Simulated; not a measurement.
# Formation energy and levels of the substitutional impurity Zr_Sn in BaSnF6 (R-3)

Charge states of Zr_Sn in BaSnF6 (R-3), set against the band edges. Model: a cell of 64 host atoms with 1 Sn taken out and 1 Zr put in.

Program: an electronic-structure code. Level of theory: place-levels on PBEsol runs: charge-transition levels and formation energies with image-charge correction and potential alignment at the atomic sites. Results are calculated unless marked as measured.

### 1. The starting structure

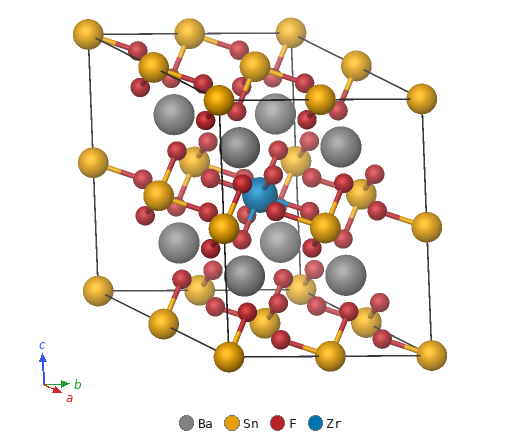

The cell as given, slightly off an axis (barium grey, tin orange, fluorine red, zirconium blue). Bonds to atoms that aren't drawn are left out. Some periodic images of atoms are drawn too.

The cell holds 64 atoms: 8 Ba, 7 Sn, 48 F and 1 Zr. Cell: a = 9.874 Å, b = 9.874 Å, c = 9.874 Å, α = 97.5°, β = 97.5°, γ = 97.5°. It derives from BaSnF6 (space group R-3). Nearest the centre at fractional (0.750, 0.750, 0.750): Zr58 at 0.00 Å, F60 at 1.98 Å, F63 at 1.98 Å, F62 at 1.98 Å, F64 at 1.98 Å, F61 at 1.98 Å, F59 at 1.98 Å, F43 at 3.65 Å.

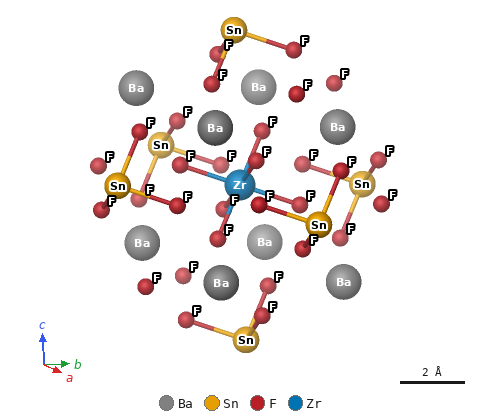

The atoms within 5 Å of the centre.

Screening for the image-charge correction: ε∞ = (2.44, 2.44, 2.55), ε0 = (10.54, 10.54, 10.08), computed on the host (DFPT, PBEsol).

The cell's shortest repeat is 9.9 Å.

### 2. Charge states

Levels follow from differences of total energies between charge states, each relaxed by itself.

Random displacements of about 0.05 Å break the site symmetry at the start, so that the relaxation can reach a distorted minimum if there is one. Forces are taken at the zone centre alone. The cell holds 1 electron more than the neutral one, with a uniform background that keeps it neutral on the whole. The electron count is odd, so at least one spin is unpaired; this run locks the moment at 1 μB.

One of the inputs; charge, spin and start change from state to state.

Contents of qm1_M1.relax/input.yaml:

```yaml
crystal:
  lattice:
    - [7.42103056, 4.28453396, 4.90544126]
    - [-7.42103056, 4.28453396, 4.90544126]
    - [0.0, -8.56906802, 4.90544117]
  atoms:
    - { symbol: Ba, position: [0.0, 0.0, 0.0] }
    - { symbol: Sn, position: [0.25, 0.25, 0.25] }
[... 24 atom lines left out ...]
    - { symbol: F, position: [0.12931009, 0.58510927, 0.78427489] }
[... 1 atom line left out ...]
    - { symbol: F, position: [0.41489073, 0.71572511, 0.87068991] }
[... 1 atom line left out ...]
    - { symbol: F, position: [0.37068991, 0.91489073, 0.71572511] }
    - { symbol: F, position: [0.08510927, 0.78427489, 0.62931009] }
[... 10 atom lines left out ...]
    - { symbol: F, position: [0.62931009, 0.08510927, 0.78427489] }
    - { symbol: F, position: [0.78427489, 0.12931009, 0.58510927] }
[... 2 atom lines left out ...]
    - { symbol: F, position: [0.87068991, 0.41489073, 0.71572511] }
[... 4 atom lines left out ...]
    - { symbol: F, position: [0.78427489, 0.62931009, 0.08510927] }
    - { symbol: F, position: [0.91489073, 0.71572511, 0.37068991] }
    - { symbol: F, position: [0.71572511, 0.87068991, 0.41489073] }
[... 1 atom line left out ...]
    - { symbol: F, position: [0.58510927, 0.78427489, 0.12931009] }
    - { symbol: Ba, position: [0.5, 0.5, 0.5] }
    - { symbol: Zr, position: [0.75, 0.75, 0.75] }
    - { symbol: F, position: [0.62931009, 0.58510927, 0.78427489] }
    - { symbol: F, position: [0.78427489, 0.62931009, 0.58510927] }
    - { symbol: F, position: [0.91489073, 0.71572511, 0.87068991] }
    - { symbol: F, position: [0.71572511, 0.87068991, 0.91489073] }
    - { symbol: F, position: [0.87068991, 0.91489073, 0.71572511] }
    - { symbol: F, position: [0.58510927, 0.78427489, 0.62931009] }
  host:
    repeats: [2, 2, 2]
    atoms:
      - { symbol: Ba, position: [0.0, 0.0, 0.0] }
      - { symbol: Sn, position: [0.5, 0.5, 0.5] }
      # ... 6 more atoms of the perfect host
total_charge: -1
basis:
  ecutwfc: 420
  xc_grid: 2
hamiltonian:
  xc: pbesol
kpoints:
  mp_grid: { grid: [1, 1, 1] }
magnetization:
  spin_polarized: true
  initial_magnetization: 1
  spin_locking: { lock_magnetization: hard }
scf:
  occupations: { method: fixed }
  max_iter: 60
output:
  forces: true
  charged_corrections:
    epsilon: [2.44, 2.44, 2.55]
    static_epsilon: [10.54, 10.54, 10.08]
    defect_position: [0.75, 0.75, 0.75]
relax:
  f_tol: 0.02
  max_steps: 80
  random_displacement: { amplitude: 0.05, seed: 7525 }
checkpoint:
  write: "../qm1_M1.relax.run"
  compress: false
  write_wavefunctions: true
  write_every: 100000
```

On the command line:

```console
dft run input.yaml --threads 4 --pin off --max-ram 6594MiB --backend cpu --events-out ev --progress --plain --runs-dir out
```

The run of this state that the levels use, under PBEsol:

Contents of qm1_M1.point/input.yaml:

```yaml
crystal:
  checkpoint: "../qm1_M1.relax.run"
  host: checkpoint
total_charge: -1
basis:
  ecutwfc: 420
  xc_grid: 2
hamiltonian:
  xc: pbesol
kpoints:
  mp_grid: { grid: [1, 1, 1] }
magnetization:
  spin_polarized: true
  initial_magnetization: 1
  spin_locking: { lock_magnetization: hard }
scf:
  occupations: { method: fixed }
  max_iter: 60
output:
  forces: true
  eigenvalues: true
  charged_corrections:
    epsilon: [2.44, 2.44, 2.55]
    static_epsilon: [10.54, 10.54, 10.08]
    defect_position: [0.75, 0.75, 0.75]
  eigenstates: { localisation: true }
  populations: true
  efg: {}
  band_densities: [{ bands: [v1, v1] }, { bands: [c1, c1] }]
  write_density: true
  write_potential: true
  volumetric_format: npy
  elf: true
checkpoint:
  read: "../qm1_M1.relax.run"
  write: "../qm1_M1.point.run"
  compress: false
  write_wavefunctions: false
  write_every: 100000
```

Relaxations under PBEsol at the zone centre alone; times on 4 threads of AMD EPYC 9R45, shared host:

```tsv
charge	moment (μB)	occupations	outcome	steps	largest displacement against the far atoms (Å)	time
−1	1	fixed	converged	5	0.03	26 s
0	0	fixed	converged	5	0.03	13 s
+1	1	fixed	converged	5	0.08	38 s
```

Single points under PBEsol at the zone centre alone; times on 4 threads of AMD EPYC 9R45, shared host:

```tsv
charge	moment (μB)	occupations	outcome	time
−1	1	fixed	converged	9.7 s
0	0	fixed	converged	2.9 s
+1	1	fixed	converged	9.4 s
```

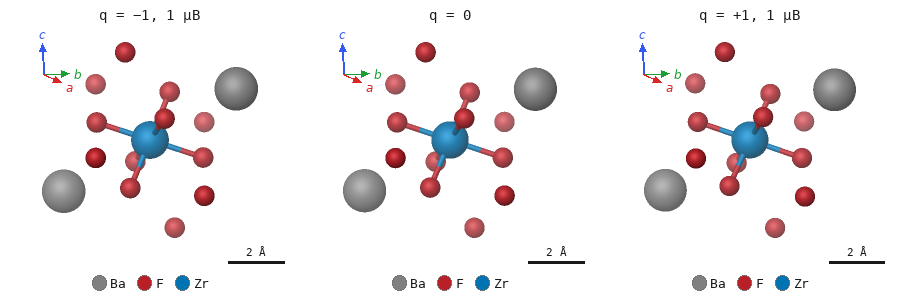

The structures near the centre after relaxation with PBEsol, by charge. Bonds to atoms that aren't drawn are left out.

Distances (Å) from Zr58 to the nearest atoms after relaxation with PBEsol:

```tsv
charge	moment (μB)	1.	2.	3.	4.	5.	6.
−1	1	F 2.01	F 2.01	F 2.01	F 2.01	F 2.01	F 2.01
0	0	F 2.01	F 2.01	F 2.01	F 2.01	F 2.01	F 2.01
+1	1	F 2.01	F 2.01	F 2.01	F 2.01	F 2.01	F 2.01
```

### 3. Placing the levels, PBEsol

A charged cell interacts with its images and the background, and its potential has another zero than the host's. place-levels removes the first by a point-charge model, screened by the static dielectric constant since the ions have relaxed around the charge, and the second by comparing potentials at atoms far from the defect.

The host is a run of the defect-free crystal in the same cutoffs, grids and k-points, so that basis and sampling errors cancel in part in the differences. The host is run in a cell of 8 atoms on a matching mesh. Its band edges are searched through the zone by a band path, so the gap is smaller than, or equal to, that on the mesh. Chemical potentials are energies per atom of Sn (alpha-Sn (diamond)) and Zr (hcp), run with the same functional and cutoff.

Contents of levels.point.yaml:

```yaml
host:
  run: host.point.run
states: [qm1_M1.point.run, q0.point.run, qp1_M1.point.run]
geometry_from:
  qm1_M1.point.run: qm1_M1.relax.run
  q0.point.run: q0.relax.run
  qp1_M1.point.run: qp1_M1.relax.run
  host.point.run: host.relax.run
chemical_potentials:
  Sn:
    energy: -5949.752393
    dataset: "<sha256 of the dataset>"
  Zr:
    energy: -4128.634896
    dataset: "<sha256 of the dataset>"
```

On the command line:

```console
dft place-levels levels.point.yaml -- --threads 4 --pin off --max-ram 6594MiB
```

Numbers of over 12 decimals in the logs are rounded to 6 here.

The log of the run:

```text
[... repeated set-up lines and file paths are left out, and long positions are rounded to six places ...]
(+1/0) 0.019 eV beneath the valence edge (-0.033 eV without the band-filling correction), in the valence band
(0/-1) 5.350 eV above the valence edge, in the conduction band
formation energy of charge +1: -5.880 eV with the Fermi level at the valence edge
formation energy of charge 0: -5.899 eV with the Fermi level at the valence edge
formation energy of charge -1: -0.550 eV with the Fermi level at the valence edge
  edges by pbesol, gap 5.247 eV; the host is sampled to repeats of 9.87 Å
  the defect's cells are sampled to repeats of 9.87 Å, like sampling
  charge +1: -131171.8542 eV with its correction of +0.077 eV, at epsilon [10.54, 10.54, 10.08], aligned at sites: -0.1247 eV, mean over 25 atomic sites at or beyond 4.94 Å from the defect at [0.7500, 0.7500, 0.7500], with +0.000000 for the charge's moments [...]
  charge 0: +0.000 eV for its dipole among its images, +0.000 omitted
  charge -1: -131159.9272 eV with its correction of +0.066 eV, at epsilon [10.54, 10.54, 10.08], aligned at sites: +0.1352 eV, mean over 25 atomic sites at or beyond 4.94 Å from the defect at [0.7500, 0.7500, 0.7500], with +0.011542 for the charge's moments [...]
  of states[2] (qp1_M1.point.run): how wide its charge is, is not read beside other atoms or cores, and a band state would take no correction. [...]
  of states[1] (q0.point.run): its only k-point is the zone centre, where a defect's energies can be off by tenths of an eV or more: see "From the zone centre to a mesh" in the quickstart
  of states[0] (qm1_M1.point.run): how wide its charge is, is not read beside other atoms or cores, and a band state would take no correction. [...]
```

Run time: 0.13 s. Hardware: 4 threads of AMD EPYC 9R45, shared host.

Under PBEsol the gap is 5.25 eV, (+1/0) -0.02 (outside the gap) (with band filling), (0/−1) 5.35 (outside the gap) eV.

Levels between the charges placed, in eV above the valence top:

```tsv
	gap (eV)	(+1/0)	(0/−1)
PBEsol	5.25	-0.02	5.35
```

Corrections by state:

```tsv
charge	moment (μB)	image terms and alignment (eV)	band filling (eV)	ε used	over the lowest of its charge, as the program ranks them, band filling apart (eV)
+1	1.0	0.077	-0.014	principal values (10.08, 10.54, 10.54)	0.000
0	0.0	0.000	-	-	0.000
−1	1.0	0.066	-	principal values (10.08, 10.54, 10.54)	0.000
```

From the program's caveats on the states, each cut to its opening words:

- charge +1 (1 μB), −1 (1 μB): how wide its charge is, is not read beside other atoms or cores, and a band state would take no correction
- charge +1 (1 μB), 0, −1 (1 μB): its only k-point is the zone centre, where a defect's energies can be off by tenths of an eV or more
- charge +1 (1 μB): a band-filling correction moves a carrier to the host's band edge, which changes its energy by -0.014 eV
- charge +1 (1 μB): its displacements don't fall off away from the defect: farther atoms stand 0.065 Å off the host's places
- charge +1 (1 μB), −1 (1 μB): flagged: stability check not made
- charge −1 (1 μB): its sublattices stand up to 0.0298 Å off the host's, which by the two runs' forces adds about +0.01 eV to its energy against the host's, and moves the band [...]
- charge −1 (1 μB): its displacements don't fall off away from the defect: farther atoms stand 0.028 Å off the host's places

Formation energies (eV), elemental references (Δμ(Sn) = 0.00 eV, Δμ(Zr) = 0.00 eV):

```tsv
charge	Fermi level at the valence top	at the conduction bottom
+1	-5.88	-0.63
0	-5.90	-5.90
−1	-0.55	-5.80
```

Charge transition levels, in eV, zero at the valence-band top of the host:

```tsv
	conduction bottom	valence top
Zr_Sn	5.25	0.00
```

```tsv
	level	energy (eV)
Zr_Sn	(+1/0)	-0.02
Zr_Sn	(0/−1)	5.35
```

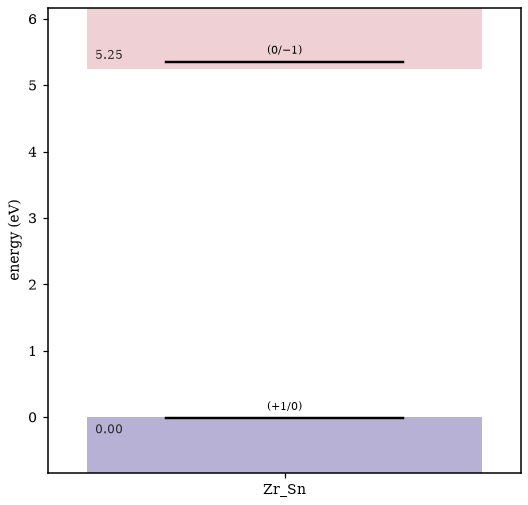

Charge transition levels. Shaded: valence and conduction bands.

### 4. Placing the levels, LDA

LDA on the same structure is run to see how far the result rests on the functional, though not on the errors that semilocal functionals share.

qm1_M1.lda/input.yaml, as its differences from qm1_M1.point/input.yaml of step 2:

```diff
@@ -8,3 +8,3 @@
 hamiltonian:
-  xc: pbesol
+  xc: lda
 kpoints:
@@ -16,3 +16,3 @@
 scf:
-  occupations: { method: fixed }
+  occupations: { method: fermi_dirac, width: 0.01 }
   max_iter: 60
@@ -34,4 +34,3 @@
 checkpoint:
-  read: "../qm1_M1.relax.run"
-  write: "../qm1_M1.point.run"
+  write: "../qm1_M1.lda.run"
   compress: false
```

Wall time 18 s (4 threads); peak memory 2.1 GiB; 65 s of CPU time.

Contents of levels.lda.yaml:

```yaml
host:
  run: host.lda.run
states: [qm1_M1.lda.run, q0.lda.run, qp1_M1.lda.run]
geometry_from:
  qm1_M1.lda.run: qm1_M1.relax.run
  q0.lda.run: q0.relax.run
  qp1_M1.lda.run: qp1_M1.relax.run
  host.lda.run: host.relax.run
chemical_potentials:
  Sn:
    energy: -5879.513443
    dataset: "<sha256 of the dataset>"
  Zr:
    energy: -4077.462839
    dataset: "<sha256 of the dataset>"
```

On the command line:

```console
dft place-levels levels.lda.yaml -- --threads 4 --pin off --max-ram 6594MiB
```

The log of the run:

```text
(+1/0) 0.058 eV above the valence edge, 5.048 eV under the conduction edge
(0/-1) 5.345 eV above the valence edge (+5.353 eV without the band-filling correction), in the conduction band
formation energy of charge +1: -6.118 eV with the Fermi level at the valence edge
formation energy of charge 0: -6.060 eV with the Fermi level at the valence edge
formation energy of charge -1: -0.715 eV with the Fermi level at the valence edge
  edges by lda, gap 5.106 eV; the host is sampled to repeats of 9.87 Å
[... the lines on each state left out ...]
```

Elapsed: 0.16 s, on 4 threads.

Under LDA the gap is 5.11 eV, (+1/0) 0.06, (0/−1) 5.34 (outside the gap) (with band filling) eV; the stage before (PBEsol) gave a gap of 5.25 eV and levels within 0.08 eV of these.

### 5. Cost and result

Levels between neighbouring charges, in eV above each run's own valence top:

```tsv
	gap (eV)	(+1/0)	(0/−1)	CPU time a state at this stage (restarts are quicker than cold starts)
PBEsol, zone centre alone	5.25	-0.02	5.35	26 s
LDA on PBEsol structures, zone centre alone	5.11	0.06	5.34	51 s
```

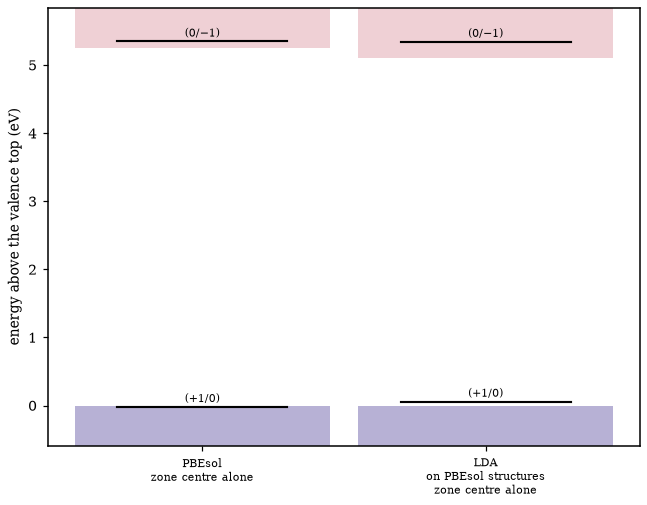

Levels between stable charges at each rung, each against its own band edges (shaded).

### 6. Results

```yaml
gap_of_the_host: 5.25 eV (PBEsol)
level_plus_1_over_0: 0.02 eV below the valence top (-0.03 eV above the valence top without the band-filling term)
level_0_minus_1: 5.35 eV above the valence top, past the conduction bottom
lowest_of_the_charges_placed_just_above_the_valence_top_0p02_ev: 0
lowest_of_the_charges_placed_just_below_the_conduction_bottom_0p02_ev: 0
lowest_formation_energy_at_mid_gap_of_the_charges_run_elemental_references: -5.90 eV
```

Of the charges placed (−1, 0 and +1), 0 is the lowest from 0.02 eV above the valence top to 0.02 eV below the conduction bottom, a gap of 5.25 eV. (0/−1) lies 0.10 eV from a band edge, less than the doubt on such levels. States placed: +1 at 1 μB; 0 at 0 μB; −1 at 1 μB. Other spin states or structures, where not listed, weren't placed. The program finds carriers beyond a band edge of the host and adds a band-filling term at charge +1 (-0.01 eV); steps to such a charge show no bound level, and a defect level inside a band would be read the same way. Zr is taken at its element; compounds, which aren't counted here, bound the chemical potentials and would shift these formation energies. The lowest formation energy (elemental references) is negative across the gap, so the defect would form by itself: these chemical potentials lie beyond what competing compounds allow, or the host is unstable against it. Limits: sampling at the zone centre alone can move energies of charged and open-shell states by tenths of an eV or more in cells of this size; PBEsol makes the gap too small and tends to spread out bound carriers; where a gas molecule sets a chemical potential or the host's formation energy, its binding is uncorrected; spin–orbit coupling, which can matter with heavy atoms, is left out.

[Logs are printed without paths, hosts, clocks, repeated set-up lines and the standing remarks that a program may print on its own settings, such as how far it seeks lower states.]

[Hosts, paths, dates, database ids (printed as entryN), source tags and the programs' standing remarks are cut or masked in the printed files.]

[Where a table of states has a column of steps, it counts the stored structures, which are thinned; the runs took as many ionic steps or more.]

[A defect's name tells the site on which it was built; relaxed atoms can leave that site.]

[For some hosts the program warned that the k-mesh of the response run may be too coarse for force constants and the static dielectric constant; such warnings are not shown here.]
